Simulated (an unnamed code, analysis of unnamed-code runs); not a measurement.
## Where NVH puts its levels in the gap of C (Fd-3m)

Wanted: the transition levels of a complex in C (Fd-3m), from a cell of 64 host atoms with 1 site emptied, 1 N put on a site of the host and 1 H added.

Calculated with the unnamed code; place-levels on r2SCAN runs: charge-transition levels and formation energies with image-charge correction and potential alignment at the atomic sites.

The experiments to compare with:

For C, diamond (bulk crystal), “Fermi level pinning by defects can explain the large reported carbon 1s binding energy variations in diamond” (2019, arxiv:1902.02958) quotes earlier work: band gap (band gap, experimental literature value) 5.5 eV [literature value quoted in passing in the introduction; temperature not stated].

## 1. Set-up

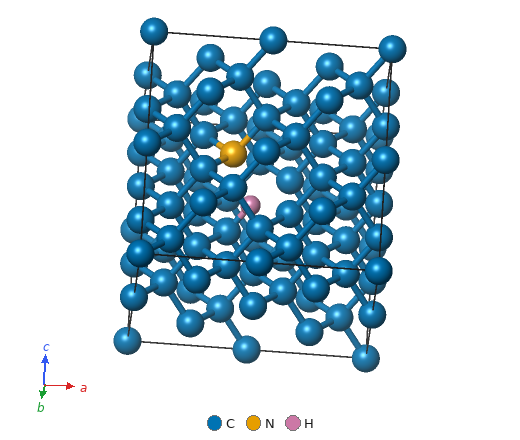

Start, viewed from a free direction; carbon blue, nitrogen orange, hydrogen pink. Bonds to atoms that aren't drawn are left out. Some periodic images of atoms are drawn too.

The cell holds 64 atoms: 62 C, 1 N and 1 H. Cell: a = 7.121 Å, b = 7.121 Å, c = 7.121 Å, α = 90.0°, β = 90.0°, γ = 90.0°. It derives from C (space group Fd-3m). Nearest the centre at fractional (0.500, 0.500, 0.500): H64 at 0.44 Å, C23 at 1.54 Å, C38 at 1.54 Å, C60 at 1.54 Å, N16 at 1.54 Å, C28 at 2.52 Å, C19 at 2.52 Å, C12 at 2.52 Å.

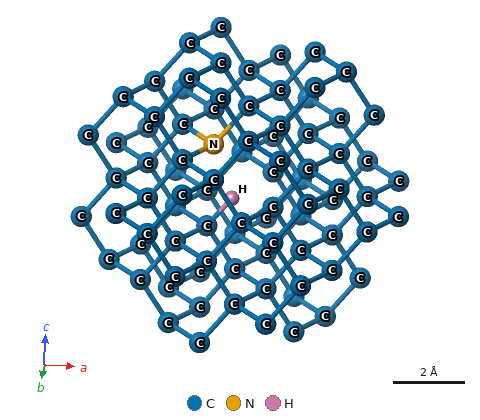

The atoms within 5 Å of the centre.

The host's dielectric constants go in as inputs: 5.87 for the electrons alone, 5.87 with the ions, from a response run on this crystal (DFPT, PBEsol) at that run's own cell.

The cell's shortest repeat is 7.1 Å.

## 2. What was run first

A transition level is the Fermi level at which two charge states cost the same, so each charge needs its own total energy, at its own relaxed structure.

Random displacements of about 0.05 Å break the site symmetry at the start, so that the relaxation can reach a distorted minimum if there is one. Forces are taken at the zone centre alone. The cell holds 1 electron more than the neutral one, with a uniform background that keeps it neutral on the whole. The electron count is odd, so at least one spin is unpaired; this run locks the moment at 1 μB.

The sampling was tested on the host first: at the k-points planned (1x1x1 Gamma-centred) its energy lies 0.098 eV an atom from the dense-mesh value, so the final energies take a denser sampling.

One state's input; the others differ in charge, spin, start and seed, and in occupations where the table says so.

qm1_M1.relax_smeared/input.yaml

```yaml
crystal:
  lattice:
    - [7.1205178, 0.0, 0.0]
    - [0.0, 7.1205178, 0.0]
    - [0.0, 0.0, 7.1205178]
  atoms:
    - { symbol: C, position: [0.0, 0.0, 0.0] }
    - { symbol: C, position: [0.0, 0.25, 0.25] }
    - { symbol: C, position: [0.25, 0.0, 0.25] }
    - { symbol: C, position: [0.25, 0.25, 0.0] }
    - { symbol: C, position: [0.125, 0.125, 0.125] }
    - { symbol: C, position: [0.125, 0.375, 0.375] }
    - { symbol: C, position: [0.375, 0.125, 0.375] }
    - { symbol: C, position: [0.375, 0.375, 0.125] }
    - { symbol: C, position: [0.0, 0.0, 0.5] }
    - { symbol: C, position: [0.0, 0.25, 0.75] }
    - { symbol: C, position: [0.25, 0.0, 0.75] }
    - { symbol: C, position: [0.25, 0.25, 0.5] }
    - { symbol: C, position: [0.125, 0.125, 0.625] }
    - { symbol: C, position: [0.125, 0.375, 0.875] }
    - { symbol: C, position: [0.375, 0.125, 0.875] }
    - { symbol: "N", position: [0.375, 0.375, 0.625] }
    - { symbol: C, position: [0.0, 0.5, 0.0] }
    - { symbol: C, position: [0.0, 0.75, 0.25] }
    - { symbol: C, position: [0.25, 0.5, 0.25] }
    - { symbol: C, position: [0.25, 0.75, 0.0] }
    - { symbol: C, position: [0.125, 0.625, 0.125] }
    - { symbol: C, position: [0.125, 0.875, 0.375] }
    - { symbol: C, position: [0.375, 0.625, 0.375] }
    - { symbol: C, position: [0.375, 0.875, 0.125] }
    - { symbol: C, position: [0.0, 0.5, 0.5] }
    - { symbol: C, position: [0.0, 0.75, 0.75] }
    - { symbol: C, position: [0.25, 0.5, 0.75] }
    - { symbol: C, position: [0.25, 0.75, 0.5] }
    - { symbol: C, position: [0.125, 0.625, 0.625] }
    - { symbol: C, position: [0.125, 0.875, 0.875] }
    - { symbol: C, position: [0.375, 0.625, 0.875] }
[... 26 lines left out ...]
    - { symbol: C, position: [0.75, 0.5, 0.75] }
    - { symbol: C, position: [0.75, 0.75, 0.5] }
    - { symbol: C, position: [0.625, 0.625, 0.625] }
    - { symbol: C, position: [0.625, 0.875, 0.875] }
    - { symbol: C, position: [0.875, 0.625, 0.875] }
    - { symbol: C, position: [0.875, 0.875, 0.625] }
    - { symbol: H, position: [0.464353, 0.535647, 0.464353] }
  host:
    repeats: [2, 2, 2]
    atoms:
      - { symbol: C, position: [0.0, 0.0, 0.0] }
      - { symbol: C, position: [0.0, 0.5, 0.5] }
      # ... 6 more atoms of the perfect host
total_charge: -1
basis:
  ecutwfc: 500
  xc_grid: 2
hamiltonian:
  xc: r2scan
kpoints:
  mp_grid: { grid: [1, 1, 1] }
magnetization:
  spin_polarized: true
  initial_magnetization: 1
  spin_locking: { lock_magnetization: hard }
scf:
  occupations: { method: fermi_dirac, width: 0.01 }
  max_iter: 60
output:
  forces: true
  charged_corrections:
    epsilon: 5.87
    static_epsilon: 5.87
    defect_position: [0.5, 0.5, 0.5]
relax:
  f_tol: 0.01
  max_steps: 80
  random_displacement: { amplitude: 0.05, seed: 4202 }
checkpoint:
  write: "../qm1_M1.relax_smeared.run"
  compress: false
  write_wavefunctions: true
  write_every: 100000
```

Started as:

```sh
> dft run input.yaml --threads 4 --pin off --max-ram 8478MiB --backend cpu --events-out ev --progress --plain --runs-dir out
```

The relaxed structure is kept and the sampling changed to a 2×2×2 shifted mesh.

The run of this state that the levels use, under r2SCAN:

qm1_M1.point/input.yaml

```yaml
crystal:
  checkpoint: "../qm1_M1.relax_smeared.run"
  host: checkpoint
total_charge: -1
basis:
  ecutwfc: 500
  xc_grid: 2
hamiltonian:
  xc: r2scan
kpoints:
  mp_grid: { grid: [2, 2, 2], shift: [0.5, 0.5, 0.5] }
magnetization:
  spin_polarized: true
  initial_magnetization: 1
  spin_locking: { lock_magnetization: hard }
scf:
  occupations: { method: fermi_dirac, width: 0.01 }
  max_iter: 60
output:
  forces: true
  eigenvalues: true
  charged_corrections:
    epsilon: 5.87
    static_epsilon: 5.87
    defect_position: [0.5, 0.5, 0.5]
  eigenstates: { localisation: true }
  populations: true
  efg: {}
  band_densities: [{ bands: [v1, v1] }, { bands: [c1, c1] }]
  write_density: true
  write_potential: true
  volumetric_format: npy
checkpoint:
  read: "../qm1_M1.relax_smeared.run"
  write: "../qm1_M1.point.run"
  compress: false
  write_wavefunctions: false
  write_every: 100000
```

Relaxations under r2SCAN at the zone centre alone; times on 4 threads of Arm Neoverse V2, shared host:

```
charge  moment (μB)  occupations    outcome  steps  largest displacement against the far atoms (Å)  time
     0            0  fermi-dirac  converged      7                                            0.17  27 s
    −1            1  fermi-dirac  converged      6                                            0.16  65 s
```

Single points under r2SCAN at a 2×2×2 shifted mesh; times on 4 threads of Arm Neoverse V2, shared host:

```
charge  moment (μB)  occupations    outcome  time
     0            0  fermi-dirac  converged  21 s
    −1            1  fermi-dirac  converged  85 s
```

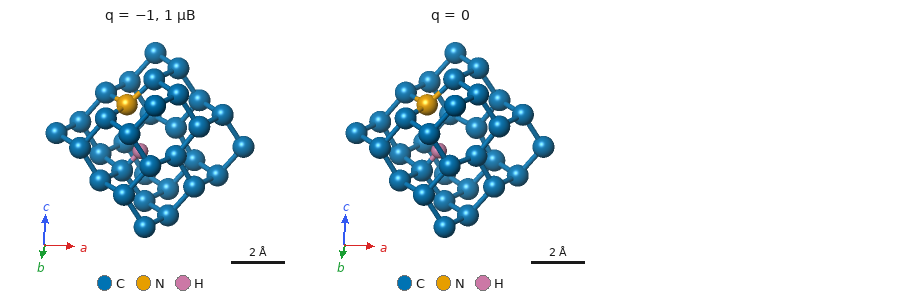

The structures near the centre after relaxation with r2SCAN, by charge.

Distances (Å) from the ideal centre to the nearest atoms after relaxation with r2SCAN:

```
charge  moment (μB)      1.      2.      3.      4.      5.      6.
    −1            1  H 0.59  C 1.66  C 1.66  C 1.67  N 1.70  C 2.48
     0            0  H 0.60  C 1.65  C 1.67  C 1.67  N 1.69  C 2.46
```

## 3. Levels against the band edges, r2SCAN

A charged cell interacts with its images and the background, and its potential has another zero than the host's. place-levels removes the first by a point-charge model, screened by the static dielectric constant since the ions have relaxed around the charge, and the second by comparing potentials at atoms far from the defect.

The host is a run of the defect-free crystal in the same cutoffs, grids and k-points, so that basis and sampling errors cancel in part in the differences. The host is run in a cell of 8 atoms on a matching mesh. Its band edges are searched through the zone by a band path, so the gap is smaller than, or equal to, that on the mesh. Chemical potentials are energies per atom of C (diamond), N (N2 molecule) and H (H2 molecule), run with the same functional and cutoff. Carbon is taken as diamond, which semilocal functionals can put about 0.1 eV an atom over graphite.

levels.point.yaml

```yaml
host:
  run: host.point.run
states: [q0.point.run, qm1_M1.point.run]
geometry_from:
  q0.point.run: q0.relax_smeared.run
  qm1_M1.point.run: qm1_M1.relax_smeared.run
chemical_potentials:
  C:
    energy: -251.555749
    dataset: <sha256 of the dataset>
  "N":
    energy: -384.812052
    dataset: "<sha256 of the dataset>"
  H:
    energy: -15.945667
    dataset: "<sha256 of the dataset>"
epsilon: 5.87
static_epsilon: 5.87
vertical:
  - { from: qm1_M1.point.run, to: qm1_M1.point_neutral.run }
```

Started as:

```sh
> dft place-levels levels.point.yaml -- --threads 4 --pin off --max-ram 8478MiB
```

Numbers of over 12 decimals in the logs are rounded to 6 here.

Output:

```text
(0/-1) 1.911 eV above the valence edge, 2.450 eV under the conduction edge
formation energy of charge 0: +5.121 eV with the Fermi level at the valence edge
formation energy of charge -1: +7.032 eV with the Fermi level at the valence edge
vertical -1 to 0: no energy, since no alignment is typed
  the change from vertical[0].from (qm1_M1.point.run) to vertical[0].to (qm1_M1.point_neutral.run): by its potential at epsilon 5.87 it stands at 0.642 0.503 0.498, with an rms radius of about 2.3 Å (0.9 1.5 1.5 Å across the planes of the cell's vectors); [...]
  edges by r2scan, gap 4.361 eV; the host is sampled to repeats of 20.14 Å
  the defect's cells are sampled to repeats of 20.14 Å, like sampling
  charge 0: +0.000 eV for its dipole among its images, +0.000 omitted
  charge -1: -15976.8070 eV with its correction of +0.683 eV, at epsilon 5.87, aligned at sites: -0.1939 eV, mean over 35 atomic sites at or beyond 3.56 Å from the defect at [0.5000, 0.5000, 0.5000], with +0.000000 for the charge's moments and without [...]
  of states[1] (qm1_M1.point.run): it parts from the run at its places by a charge that spreads by about 1.5 Å along one vector (1.2 Å or more is wide), by its potential at epsilon 5.87, taken for that of held ions (one typed too small widens it), where the [...]
  of vertical[0].from (qm1_M1.point.run): stability_check_not_made; [...]
```

The job ended after 0.19 s (4 threads of Arm Neoverse V2, shared host).

Levels between the charges placed, in eV above the valence top:

```
        gap (eV)  (0/−1)
r2SCAN      4.36    1.91
```

Corrections by state:

```
charge  moment (μB)  image terms and alignment (eV)  band filling (eV)  ε used  over the lowest of its charge, as the program ranks them, band filling apart (eV)
     0          0.0                           0.000                  -       -                                                                              0.000
    −1          1.0                           0.683                  -    5.87                                                                              0.000
```

The charged structures listed were also run neutral, and place-levels reads from each pair, by the potential or the spins, how wide the charge is by which they differ; that can be the carrier of either run.

```
charge  rms radius (Å)  spread where it is widest against the cell (Å)  wide from (Å)  reading
    −1             2.3                                            1.50           1.23     wide
```

The neutral runs of these pairs need not share the spin of the lowest neutral state, and very wide values only mean spread over the cell.

From the program's caveats on the states, each cut to its opening words:

- charge −1 (1 μB): it parts from the run at its places by a charge that spreads by about 1.5 Å along one vector (1.2 Å or more is wide), by its potential at epsilon 5.87, taken [...]
- charge −1 (1 μB): flagged: stability check not made

Chemical potentials of the elements' reference phases, run alike. Formation energies (elemental references), with the Fermi level at the valence top and at the conduction bottom (gap 4.36 eV):

```
charge  at valence top (eV)  at conduction bottom (eV)  correction included (eV)
     0                 5.12                       5.12                      0.00
    −1                 7.03                       2.67                      0.68
```

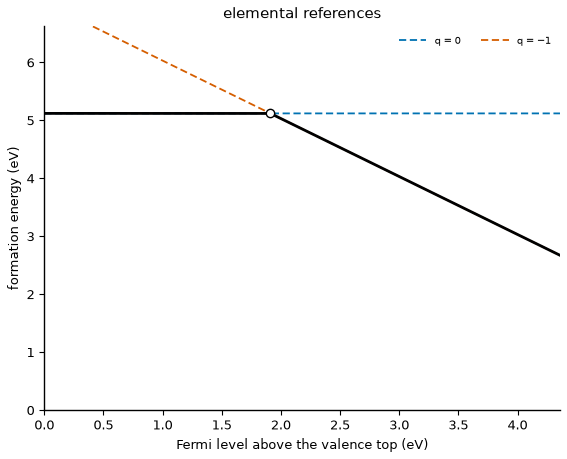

Formation energy against Fermi level; the thick line follows the lowest charge state and circles mark the transition levels.

## 4. What came out

| Item | Value |
| --- | --- |
| gap of the host | 4.36 eV (r2SCAN) |
| level (0/minus 1) | 1.91 eV above the valence top |
| lowest of the charges placed, just above the valence top (0.02 eV) | 0 |
| lowest of the charges placed, just below the conduction bottom (0.02 eV) | −1 |
| lowest formation energy at mid-gap of the charges run, elemental references | 4.85 eV |

Of the charges placed (−1 and 0), the lowest changes at 1.91 eV (0/−1) above the valence top, in a gap of 4.36 eV. Charges above 0 and below −1 were not placed, so these runs say nothing of levels that involve them. States placed: 0 at 0 μB; −1 at 1 μB. Other spin states or structures, where not listed, weren't placed. N and H is taken at its element; compounds, which aren't counted here, bound the chemical potentials and would shift these formation energies. Charge 0 ran without spin polarisation alone, with filled and empty levels under 1 eV apart; a triplet, if lower, would move its levels. Limits: the images are only 7.1 Å apart; r2SCAN makes the gap too small and tends to spread out bound carriers; where a gas molecule sets a chemical potential or the host's formation energy, its binding is uncorrected; force components of up to 0.45 eV/Å remain in a run at the final settings.

Calculation against experiment:

| quantity | measured | r2SCAN |
| --- | --- | --- |
| band gap (least gap of the host) (eV) | 5.5 | 4.36 (-1.14 eV) |

Measured values from arxiv:1902.02958 (2019).

Verdict: The band gap is off by -1.14 eV: a clear miss. Local and semilocal functionals usually give gaps below the measured ones. Zero-point and thermal motion shift the measured gap.

[Logs are printed without paths, hosts, clocks, repeated set-up lines and the standing remarks that a program may print on its own settings, such as how far it seeks lower states.]

[Hosts, paths, dates, database ids (printed as entryN), source tags and the programs' standing remarks are cut or masked in the printed files.]

[Where a table of states has a column of steps, it counts the stored structures, which are thinned; the runs took as many ionic steps or more.]

[A defect's name tells the site on which it was built; relaxed atoms can leave that site.]

[For some hosts the program warned that the k-mesh of the response run may be too coarse for force constants and the static dielectric constant; such warnings are not shown here.]
